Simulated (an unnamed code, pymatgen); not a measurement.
# Lattice constants of Mn₃GaC: measured and computed

Mn₃GaC (space group Pm3̄m, No. 221), with a = 3.896 Å, as measured (doi:10.1016/0038-1098(70)90579-X). The cell and the atoms were relaxed at zero pressure with six functionals in the unnamed code.

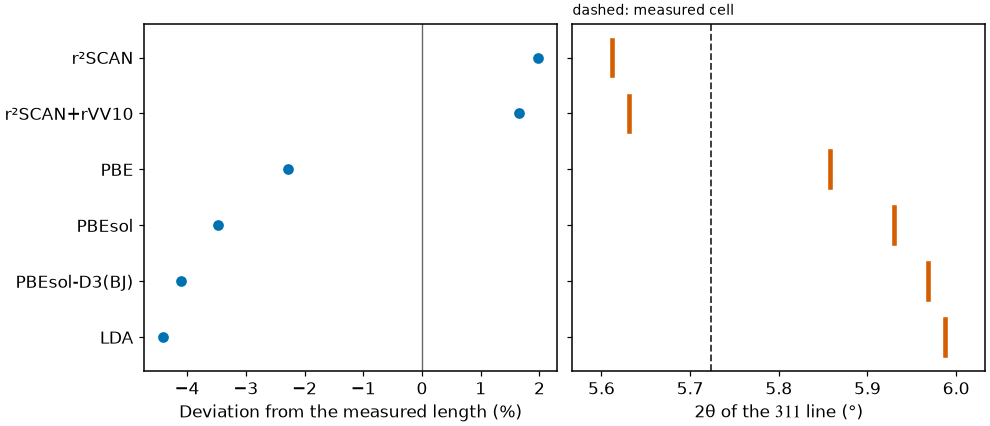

r²SCAN+rVV10 comes closest to the measured volume (+5.0 %); LDA gives the smallest cell (−12.7 %) and r²SCAN the largest (+6.1 %). LDA, PBEsol and PBE follow in their usual order: LDA binds most strongly, PBE least. The dispersion correction in PBEsol-D3(BJ) makes the cell's volume 1.9 % smaller than with PBEsol alone. All calculations end in a ferromagnetic state. The spins were started parallel; another magnetic order, which wasn't tried, would change the cell. In a powder pattern that matters: with X-rays of 0.1173 Å the (311) line stands at 5.72° for the measured cell and between 5.61° and 5.99° for the computed ones, a smaller cell giving the larger angle. The computed cells leave out thermal expansion and zero-point motion, which usually make a real cell slightly larger; the temperature of the measurement isn't recorded.

```
   functional  a (Å)  volume (%)
     measured  3.896            
          LDA  3.724       −12.7
PBEsol-D3(BJ)  3.736       −11.8
       PBEsol  3.761       −10.1
          PBE  3.807        −6.7
 r²SCAN+rVV10  3.960        +5.0
       r²SCAN  3.973        +6.1
```

Wall times of the underlying runs (Mn3GaC), all on 4 threads of Arm Neoverse V1, shared host:

| program | run | level | atoms | k-mesh | cutoff | wall time |
| --- | --- | --- | --- | --- | --- | --- |
| pymatgen | X-ray powder pattern | – | – | – | – | 2.2 s |
| unnamed code | cell relaxation | PBEsol, spin-polarised | 5 | 9×9×9 | 420 eV | 33 s |
| unnamed code | cell relaxation | PBE, spin-polarised | 5 | 9×9×9 | 420 eV | 36 s |
| unnamed code | cell relaxation | LDA, spin-polarised | 5 | 9×9×9 | 420 eV | 29 s |
| unnamed code | cell relaxation | r2SCAN, spin-polarised | 5 | 9×9×9 | 500 eV | 56 s |
| unnamed code | cell relaxation | r2SCAN+rVV10, spin-polarised | 5 | 9×9×9 | 500 eV | 73 s |
| unnamed code | cell relaxation | PBEsol-D3(BJ), spin-polarised | 5 | 9×9×9 | 420 eV | 32 s |
